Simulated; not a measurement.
# The crystal structure of BeF₂

BeF₂ (space group I4̄3m, No. 217); a = 8.386 Å. The picture shows the structure after relaxing cell and atoms with PBEsol.

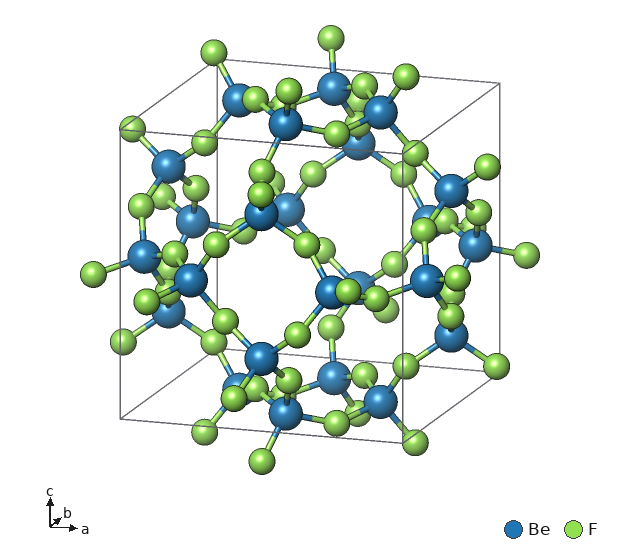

The frame is the conventional cell. Atoms beyond the cell are drawn where they complete the neighbours of those inside.

## Questions

1. By how many F atoms is Be surrounded, and in which shape?
2. And seen from F: to which atoms is it bound?
3. Which formula do these two numbers give?

## Answers

1. Four F, at the corners of a regular tetrahedron, 1.55 Å away.
2. To two Be.
3. Each Be has 4 bonds to F and each F has 2 to Be, so there are 4/2 = 2 F for each Be: BeF₂.

The run says nothing on whether this crystal structure is the stable one.

Measured cost: 53 s on 4 threads of Arm Neoverse N1, shared host (cell relaxation, PBEsol, BeF2, 18 atoms, k-mesh 5×5×5, cutoff 420 eV).
